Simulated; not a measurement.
## CdTe: single-point calculation

The run: single-point calculation of CdTe (C2/m, 8 atoms in the cell). Method and program: DFT LDA, scalar-relativistic, plane waves, PAW, PAW set soft_1, no spin polarisation.

The structure derives from a Materials Project entry. Figures and captions count atoms from 1; the log counts them from 0 in places.

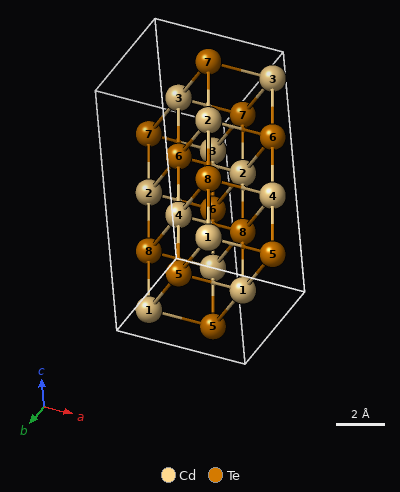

Fig. 1: The structure as given in the input (ball-and-stick view of the cell 2 times as large as that of the calculation, set on its symmetry axes, seen at an oblique angle; atoms are numbered from 1 in the order of the input). Near neighbours in the crystal (not all of them lie inside the picture): Cd has 6 Te at 2.96 to 3.13 Å; Te has 6 Cd at 2.96 to 3.13 Å.

**Input file**
```yaml
crystal:
  lattice:
    - [-2.9644682299, 2.9645678648, 0.0]
    - [-2.9644682299, -2.9645678648, 0.0]
    - [-2.9644682299, -1.9763785765, 11.877545017]
  atoms:
    - { symbol: Cd, position: [0.7288309605, 0.1461690395, 0.125] }
    - { symbol: Cd, position: [0.6454976271, -0.2704976271, 0.625] }
    - { symbol: Cd, position: [0.1045023729, 0.0204976271, 0.875] }
    - { symbol: Cd, position: [0.1878357062, 0.4371642938, 0.375] }
    - { symbol: Te, position: [0.2289298644, 0.6460701356, 0.125] }
    - { symbol: Te, position: [0.145596531, 0.229403469, 0.625] }
    - { symbol: Te, position: [0.604403469, -0.479403469, 0.875] }
    - { symbol: Te, position: [0.6877368023, -0.0627368023, 0.375] }
basis:
  ecutwfc: 420
kpoints:
  mp_grid: { grid: [9, 9, 4] }
hamiltonian:
  xc: lda
  pseudopotentials: { kind: paw, paw: { folder: soft_1 } }
scf:
  occupations: { method: gaussian, width: 0.15 }
output:
  forces: true
  stress: true
  eigenvalues: true
  write_density: true
  write_potential: true
  elf: true
  volumetric_format: npy
```

Hardware: 4 threads of AMD EPYC (Zen 5), 24 GiB of memory available, shared host.

Launched with:
```bash
dft run input.yaml --threads 4 --pin off --max-ram 8192MiB --backend cpu --events-out ev --progress --plain --runs-dir out
```

**What the program printed**
```
Warning: [file] the record states the generating functional pbe (its physics header spells it `PBE`), which answers neither for hamiltonian.xc's functional nor for the lda family's — results may be inconsistent (PPs are generated against a specific XC)
Warning: [file] the record states the generating functional pbe (its physics header spells it `PBE`), which answers neither for hamiltonian.xc's functional nor for the lda family's — results may be inconsistent (PPs are generated against a specific XC)
Warning: crystal.symmetry: narrowed to the stabiliser of the k-point mesh — unitary ops 4 → 2; excluded 2 operations that carry a point of the 9×9×4 mesh (shift [0, 0, 0]) off the mesh (the run samples exactly the mesh kpoints.mp_grid names, as under crystal.symmetry.detect: false, and its converged state has the mesh's symmetry, not the crystal's; ε∞, the Born charges and the force constants of a linear response (`dielectric:` by the response, `phonons.method: dfpt`) are averaged over those of the crystal's operations that the state keeps within a tolerance, where `mesh_tensors`, `unaveraged_element` or `gamma_mean_max_change_ev_ang2` stands beside them; a row that `dielectric.field_direction` solves alone is averaged likewise, with nothing beside; a Γ-centred mesh of equal divisions is mapped onto itself by every operation and keeps the whole group, as does a half-shifted one under kpoints.further_shifts: images)
Engine: dft, x86_64-unknown-linux-gnu
Pseudopotentials: kind: paw
Pseudopotential: Cd, paw, valence charge 20, recommended cutoff 420 eV (normal), [file]
Pseudopotential: Te, paw, valence charge 16, recommended cutoff 420 eV (normal), [file]
Functional definition: SPW92
  exchange = slater_x
  correlation = pw_c
Crystal: 8 atoms, lattice volume = 208.768 Å³
Basis set: ecut = 420 eV, 4039 PW (Γ)
Bands: 87, of which v1, the nominal top of the filled ones, is band 72 counted from 1 (71 counted from 0)
Symmetry: 2 space group operations
k-points: 163 of 324
Non-local potential: Cd, projectors of the file, l = 0: 3, l = 1: 2, l = 2: 2, l = 3: 1
Non-local potential: Te, projectors of the file, l = 0: 2, l = 1: 2, l = 2: 2, l = 3: 1
PAW form: soft (Blöchl's): semilocal exchange-correlation on the pseudo side does not see the compensation charge
PAW frozen core: Cd, regenerated for the run's functional, and the local potential with it (the file was generated under x = pbe(κ = 0.804, μ = 0.2195149727645171), c = pbe(β = 0.06672455060314922))
PAW frozen core: Te, regenerated for the run's functional, and the local potential with it (the file was generated under x = pbe(κ = 0.804, μ = 0.2195149727645171), c = pbe(β = 0.06672455060314922))
PAW one-centre angular grid: Cd, 590 points (default); XC on 64 Gauss nodes
PAW one-centre angular grid: Te, 590 points (default); XC on 64 Gauss nodes
Initial density: superposition of atomic densities (chi_scale 0.1, normalization cell, long waves kept (reshape's long-wave potential 0.00 eV rms))
Initial wavefunctions: pseudopotential atomic-orbital guess
Functional: x = slater, c = lda
SCF iter   1: F=—  HF=-59782.899004 eV  |F-HF|=—  |Δ(HF+E_count)|=         —  Δρ=1.88e-2  dr2=5.72e-1  ethr=3.10e-3  ⟨swp⟩=7.7  Hψ=56550  notcnv=0  defer=220
preconditioner: auto → Kerker (q_TF=auto, 2.565 Å⁻¹)  [metal: Δε(μ)=0.003 eV  Ē_g=11.548 eV  σ=0.150 eV  W_gap=0.01  n_scr=62 (ndim 8)  ℏωp=21.8 eV  f_vac=0.002  D(μ)=3.43/eV (n_scr^D=18)]
SCF iter   2: F=—  HF=-59782.739731 eV  |F-HF|=—  |Δ(HF+E_count)|=   1.59e-1  Δρ=9.25e-3  dr2=1.59e-1  ethr=3.97e-4  ⟨swp⟩=2.0  Hψ=26538  notcnv=0  defer=1408
SCF iter   3: F=—  HF=-59782.721132 eV  |F-HF|=—  |Δ(HF+E_count)|=   1.86e-2  Δρ=3.28e-3  dr2=2.49e-2  ethr=1.10e-4  ⟨swp⟩=2.0  Hψ=21827  notcnv=0  defer=1408
SCF iter   4: F=—  HF=-59782.717660 eV  |F-HF|=—  |Δ(HF+E_count)|=   3.47e-3  Δρ=6.41e-4  dr2=2.79e-3  ethr=1.73e-5  ⟨swp⟩=1.7  Hψ=13673  notcnv=0  defer=1408
SCF iter   5: F=—  HF=-59782.717419 eV  |F-HF|=—  |Δ(HF+E_count)|=   2.41e-4  Δρ=2.52e-4  dr2=6.58e-4  ethr=1.94e-6  ⟨swp⟩=2.0  Hψ=17443  notcnv=0  defer=1408
SCF iter   6: F=—  HF=-59782.717365 eV  |F-HF|=—  |Δ(HF+E_count)|=   5.47e-5  Δρ=7.82e-5  dr2=1.57e-4  ethr=4.57e-7  ⟨swp⟩=2.0  Hψ=14127  notcnv=0  defer=1408
SCF iter   7: F=—  HF=-59782.717344 eV  |F-HF|=—  |Δ(HF+E_count)|=   2.07e-5  Δρ=3.40e-5  dr2=8.93e-6  ethr=1.09e-7  ⟨swp⟩=1.9  Hψ=13564  notcnv=0  defer=1408
SCF iter   8: F=—  HF=-59782.717284 eV  |F-HF|=—  |Δ(HF+E_count)|=   6.00e-5  Δρ=1.33e-5  dr2=4.46e-7  ethr=6.20e-9  ⟨swp⟩=2.9  Hψ=24661  notcnv=0  defer=1427
SCF iter   9: F=—  HF=-59782.717284 eV  |F-HF|=—  |Δ(HF+E_count)|=   2.98e-8  Δρ=7.04e-6  dr2=1.02e-7  ethr=6.94e-11  ⟨swp⟩=17.2  Hψ=117431  notcnv=0
SCF iter  10: F=-59782.717284 eV  HF=-59782.717284 eV  |F-HF|=5.66e-9  |Δ(HF+E_count)|=   1.86e-8  Δρ=1.78e-6  dr2=1.20e-8  ethr=6.94e-11  ⟨swp⟩=8.0  Hψ=78590  notcnv=0
SCF 1 converged in 10 iterations: F = -59782.717284 eV  dr2 = 1.20e-8
  greatest PAW one-centre occupation: 1.001 electrons in one spin orbital (limit 2), on the Cd atom at site 3 (counted from 0), in its partial waves of l = 0
```

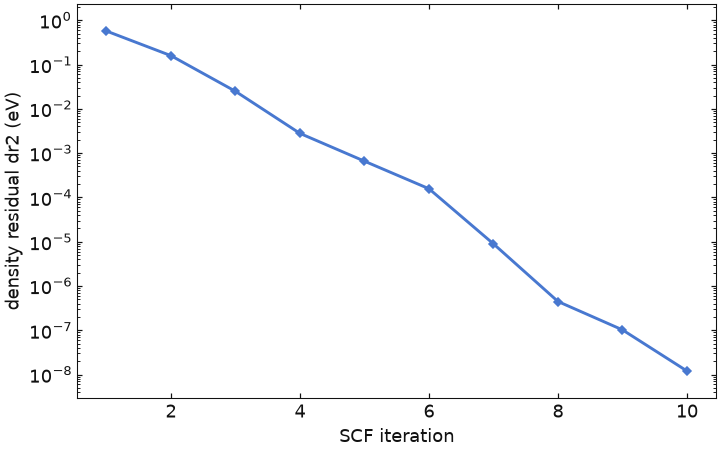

Fig. 2: Convergence of the self-consistent field: density residual dr2 against the SCF iteration. The residual falls at every step.

```
SCF converged after 10 iterations
Free energy (F): -59782.717284 eV
Harris-Foulkes:  -59782.717284 eV  (|F-HF|=5.66e-9)
Internal energy: -59782.678211 eV  (E = F + TS)
E sigma→0 (E₀):  -59782.697747 eV
Entropy (-TS):   -0.039073 eV (-4.884 meV/atom)
Fermi energy:    11.227763 eV
--- Per-component energies (eV) ---
  E_band       = -2666.814068
  E_kinetic    = 2463.478519
  E_local      = -19102.013414  (includes V_loc(G=0)·N_el)
  E_nonlocal   = 794.921800
  E_hartree    = 9103.568567
  E_xc         = -1113.629126
  E_vxc        = -1198.658642  (∫ρ·V_xc dr)
  E_paw        = -33929.709880  (= ΣΔE_a)
  E_vpaw       = -3831.683560  (= ΣTr[D̂ρ^β])
  E_aug_tail   = 0.001472  (compensation charges beyond the density's cutoff)
  E_ewald      = -18005.076996
  E_core_change = 5.780846  (= ΣΔE_core)
  E_smearing   = -0.039073  (= −TS)
  E_closure    = 0.000000  (closes the sum)
  Σ components = -59782.717284   (vs F -59782.717284, Δ=0.00e0)
--- Forces (eV/Å), atoms counted from 1 ---
  atom   1  Cd    -0.00029366     0.03081275    -0.02060946
  atom   2  Cd    -0.00006460     0.01156782     0.04970056
  atom   3  Cd     0.00029366    -0.03081275     0.02060946
  atom   4  Cd     0.00006460    -0.01156782    -0.04970056
  atom   5  Te     0.00130610    -0.29061200     0.08177661
  atom   6  Te     0.00129198     0.04226525    -0.04006009
  atom   7  Te    -0.00130610     0.29061200    -0.08177661
  atom   8  Te    -0.00129198    -0.04226525     0.04006009
  max |Σ_I F_I| component: 0.00e0 eV/Å
--- Stress (GPa, compression-positive) ---
       -0.424209      -0.004377      -0.003703
       -0.004377       0.269522      -0.948786
       -0.003703      -0.948786      -0.443296
  P = ⅓ Tr σ = -0.1993 GPa (-1.993 kbar)
--- Band table (eV; the first three rows and the last of 163) ---
  k-point 0: bands = ["-91.0804", "-91.0804", "-91.0093", "-91.0093", "-52.2241", "-52.2228", "-52.2142", "-52.2142", "-52.2096", "-52.2096", "-52.1465", "-52.1464", "-52.1444", "-52.1443", "-52.1417", "-52.1415", "-25.1830", "-25.1815", "-25.1742", "-25.1689", "-25.1676", "-25.1670", "-25.1621", "-25.1594", "-25.1536", "-25.1534", "-25.0767", "-25.0762", "-25.0749", "-25.0748", "-25.0697", "-25.0696", "-25.0649", "-25.0636", "-25.0620", "-25.0610", "-1.0718", "-0.4793", "-0.4218", "0.0004", "2.6710", "2.6916", "2.6927", "2.6965", "2.7254", "2.7333", "2.7550", "2.7578", "2.7771", "2.7941", "2.7998", "2.8144", "2.8241", "2.8330", "2.8582", "2.8685", "2.8825", "2.9567", "2.9607", "3.6916", "6.5492", "8.1517", "8.2452", "8.8020", "8.9082", "9.3537", "9.5165", "9.6072", "9.7836", "9.8952", "10.4035", "10.4983", "11.1800", "11.5166", "12.5658", "12.8038", "15.4151", "16.0344", "16.2197", "16.3245", "17.3081", "17.7535", "18.3385", "18.6495", "18.7430", "18.7889", "18.9068"]
  k-point 1: bands = ["-91.0804", "-91.0804", "-91.0093", "-91.0093", "-52.2241", "-52.2228", "-52.2142", "-52.2142", "-52.2096", "-52.2096", "-52.1465", "-52.1464", "-52.1444", "-52.1443", "-52.1417", "-52.1415", "-25.1830", "-25.1815", "-25.1742", "-25.1689", "-25.1676", "-25.1670", "-25.1621", "-25.1594", "-25.1536", "-25.1533", "-25.0767", "-25.0762", "-25.0749", "-25.0748", "-25.0697", "-25.0696", "-25.0648", "-25.0636", "-25.0620", "-25.0610", "-1.0266", "-0.6791", "-0.2433", "-0.0206", "2.6592", "2.6720", "2.6949", "2.7064", "2.7295", "2.7345", "2.7587", "2.7674", "2.7933", "2.8003", "2.8146", "2.8241", "2.8295", "2.8347", "2.8719", "2.8875", "2.9040", "2.9543", "2.9554", "3.5229", "6.7657", "7.7226", "8.6611", "8.9024", "8.9535", "9.1908", "9.3552", "9.7129", "9.9457", "9.9839", "10.2405", "10.4524", "10.7264", "11.5360", "12.3590", "13.6270", "15.4557", "15.8417", "15.9313", "16.5859", "17.5693", "17.6611", "18.0465", "18.3726", "18.4340", "18.6908", "18.8275"]
  k-point 2: bands = ["-91.0804", "-91.0804", "-91.0093", "-91.0093", "-52.2241", "-52.2228", "-52.2142", "-52.2142", "-52.2096", "-52.2096", "-52.1465", "-52.1464", "-52.1444", "-52.1443", "-52.1417", "-52.1415", "-25.1830", "-25.1815", "-25.1742", "-25.1689", "-25.1676", "-25.1670", "-25.1621", "-25.1594", "-25.1536", "-25.1534", "-25.0767", "-25.0762", "-25.0749", "-25.0748", "-25.0697", "-25.0696", "-25.0648", "-25.0636", "-25.0620", "-25.0610", "-0.9309", "-0.8404", "-0.1198", "-0.0755", "2.6588", "2.6731", "2.6932", "2.7087", "2.7285", "2.7292", "2.7596", "2.7621", "2.7932", "2.7996", "2.8181", "2.8241", "2.8244", "2.8289", "2.8925", "2.9038", "2.9458", "2.9516", "3.1247", "3.2320", "7.2032", "7.2605", "8.9238", "8.9373", "9.0330", "9.2085", "9.3434", "9.4365", "10.0367", "10.0809", "10.2924", "10.3846", "10.5104", "11.0422", "12.9971", "13.6352", "15.5311", "15.6853", "16.5410", "16.6777", "16.8464", "17.3392", "17.8548", "18.2578", "18.4581", "18.5582", "18.9593"]
  k-point 162: bands = ["-91.0804", "-91.0804", "-91.0093", "-91.0093", "-52.2242", "-52.2229", "-52.2143", "-52.2142", "-52.2098", "-52.2097", "-52.1466", "-52.1465", "-52.1445", "-52.1445", "-52.1417", "-52.1416", "-25.1828", "-25.1811", "-25.1743", "-25.1692", "-25.1658", "-25.1652", "-25.1617", "-25.1588", "-25.1544", "-25.1530", "-25.0765", "-25.0761", "-25.0746", "-25.0741", "-25.0685", "-25.0681", "-25.0648", "-25.0640", "-25.0613", "-25.0607", "-0.1407", "0.0528", "0.1756", "0.3492", "2.4976", "2.5614", "2.6073", "2.6250", "2.6349", "2.6508", "2.6674", "2.6848", "2.6960", "2.7421", "2.7589", "2.7739", "2.8469", "2.8724", "2.9017", "2.9099", "2.9223", "2.9369", "2.9455", "3.0636", "5.5717", "5.7825", "6.3172", "6.9134", "8.5110", "8.9766", "9.9508", "10.0882", "10.3923", "10.5833", "10.6972", "11.2025", "13.2610", "13.6540", "13.9263", "14.3758", "14.6205", "14.8047", "15.1575", "15.4230", "15.5573", "16.0065", "16.6571", "17.2287", "17.5191", "17.6526", "17.8240"]
```

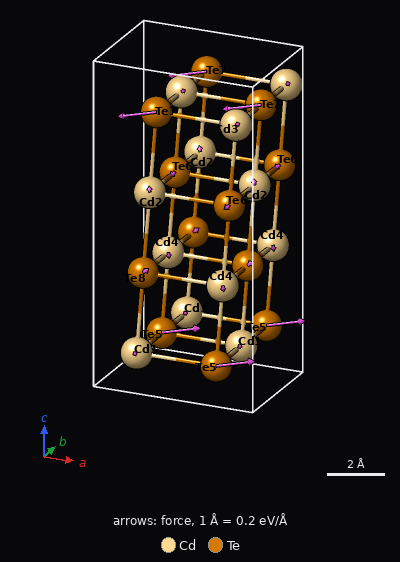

Fig. 3: Forces on the atoms as pink arrows (ball-and-stick view of the cell 2 times as large as that of the calculation, set on its symmetry axes, seen slightly off an axis; atoms are numbered from 1 in the order of the input). The largest act on Te5, Te7 (0.30 eV/Å). The geometry is not a stationary point of this energy.

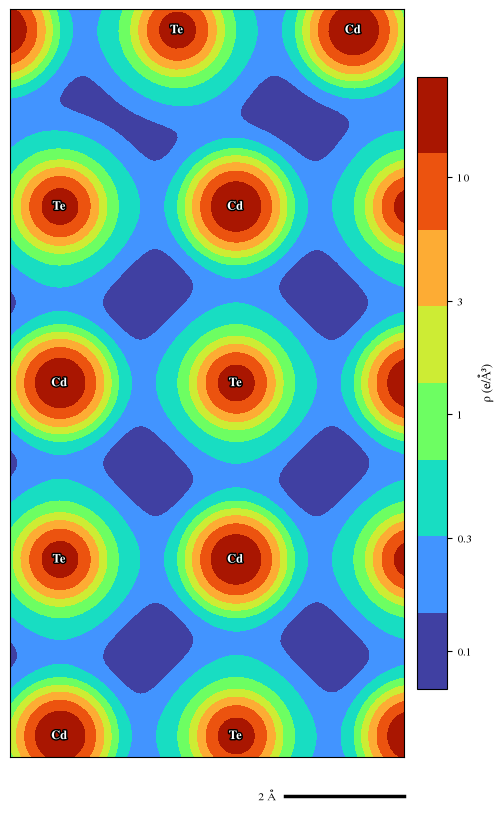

Fig. 4: Valence pseudo-density on the (010) plane of the conventional cell. The section cuts through Cd and Te sites. Cd–Te (2.96 Å): ρ at the midpoint is about 0.26 e/Å³. Cd–Te (3.13 Å): ρ at the midpoint is about 0.2 e/Å³. Away from the nuclei the density in this plane falls to 0.07 e/Å³ at its lowest. Core electrons are frozen (PAW), so the fields are smoothed inside the atomic spheres.

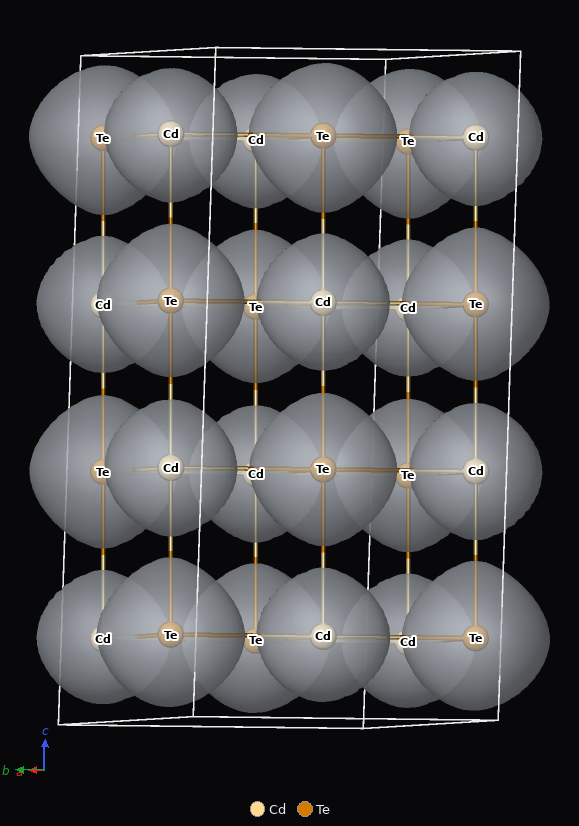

Fig. 5: Isosurface of the valence charge density (pseudo) at 0.3 e/Å³ (grey), seen at an oblique angle. Sticks mark near contacts. The outline is the cell set on symmetry axes. At this value the density breaks into separate islands; it holds about 85 % of the electrons treated as valence (semicore included). It is pinched off along the Cd–Te (2.96 Å) and Cd–Te (3.13 Å) contacts. On the grid the lowest density along these lines, outside the cores, is 0.25 e/Å³ (Cd–Te, 2.96 Å) and 0.19 e/Å³ (Cd–Te, 3.13 Å).

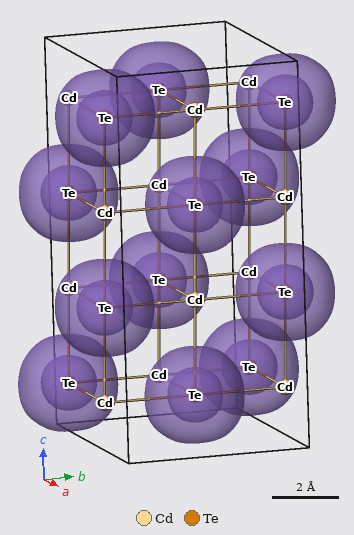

Fig. 6: Isosurface of the electron localisation function at 0.45 (purple), seen slightly off an axis. Core shells and regions of very low density are left out. Sticks mark near contacts. The outline is the cell set on symmetry axes. Values along the shortest contacts: Cd–Te (2.96 Å): the ELF peaks at about 0.60 in the valence shell of Te, 1.2 Å from its nucleus, and drops to about 0.20 between the two atoms. Cd–Te (3.13 Å): the ELF peaks at about 0.65 in the valence shell of Te, 1.3 Å from its nucleus, and drops to about 0.15 between the two atoms.

**Key numbers**

| quantity | value |
| --- | --- |
| outcome | converged |
| space group (tolerance 0.01 Å) | C2/m (12) |
| electrons treated | 144 |
| free energy | −59782.7173 eV |
| Fermi energy | 11.228 eV |
| gap on the k-point mesh | none (metallic) |
| pressure | −0.20 GPa |
| largest force (length of the vector) | 0.302 eV/Å |
| wall time | 18 s (CPU time 71 s) |
| peak memory | 2 GiB |

**Notes**

Warnings of the run: the PAW datasets were made with another functional; the k-point mesh lowers the symmetry that the run can use.
